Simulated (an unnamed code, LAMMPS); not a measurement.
## Aqueous N(CH3)4+ and TFSI-, 0.9 mol of salt per kg of water at 300 K (212 atoms): a reference run and its variants

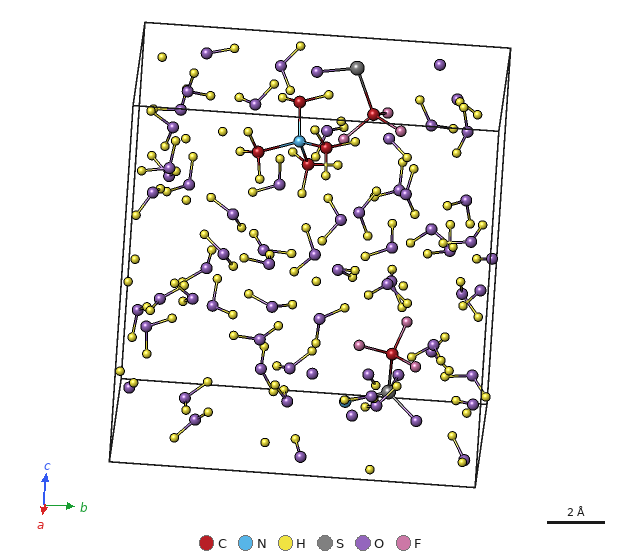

The cell (carbon red, nitrogen blue, hydrogen yellow, sulfur grey, oxygen purple, fluorine pink). Bonds to atoms that aren't drawn are left out. Some periodic images of atoms are drawn too.

Density of this cell: 1.09 g/cm³. The cell holds 212 atoms: 6 C, 2 N, 132 H, 2 S, 64 O and 6 F. Its edges and angles: a = 12.971 Å, b = 12.971 Å, c = 12.971 Å, α = 90.0°, β = 90.0°, γ = 90.0°. 60 H2O, 1 N(CH3)4+, 1 TFSI- placed at random, at 1.09 g/cm³; overlaps pushed apart, then 10 ps at 420 K with MMFF94 bonds, angles, torsions, charges and radii (Halgren, J. Comput. Chem. 17, 490 (1996)) in harmonic and 12-6 forms; SPC/E water (Berendsen, Grigera and Straatsma, J. Phys. Chem. 91, 6269 (1987)). Snapshot after 20 ps at 300 K and fixed volume.

Geometry: as in the input.

Reference run: Kohn-Sham DFT, PBE+D4, PAW (set soft_2), plane waves (unnamed code), cutoff 420 eV, Γ point, fermi-dirac smearing of 0.025 eV.

| Quantity | Value |
| --- | --- |
| r.m.s. force component | 0.6196 eV/Å |
| pressure | -1.625 GPa |
| gap (highest filled to lowest empty level) | 3.811 eV |
| SCF cycles | 10 |
| time | 17 s on 4 threads of AMD EPYC 9R45, shared host |

Variants, in no order:
A. cutoff 350 eV
B. functional LDA (no dispersion)
C. functional BLYP+D4
D. dispersion D3(BJ)+ATM

Q: Order the variants from the smallest to the largest r.m.s. change of the forces.

D, A, C, B.

| variant | Δ force, r.m.s. (meV/Å) | share of r.m.s. force (%) |
| --- | --- | --- |
| D. dispersion D3(BJ)+ATM | 5.65 | 0.912 |
| A. cutoff 350 eV | 13.5 | 2.18 |
| C. functional BLYP+D4 | 67.6 | 10.9 |
| B. functional LDA (no dispersion) | 217 | 35.0 |

[Hosts, paths, dates, database ids (printed as entryN), source tags and the programs' standing remarks are cut or masked in the printed files.]

[The MMFF94 radii named for the starting cell were scaled by 0.96; in molecules described by MMFF94, hydrogen bound to N, O or S took a small fixed 12-6 site in their place.]
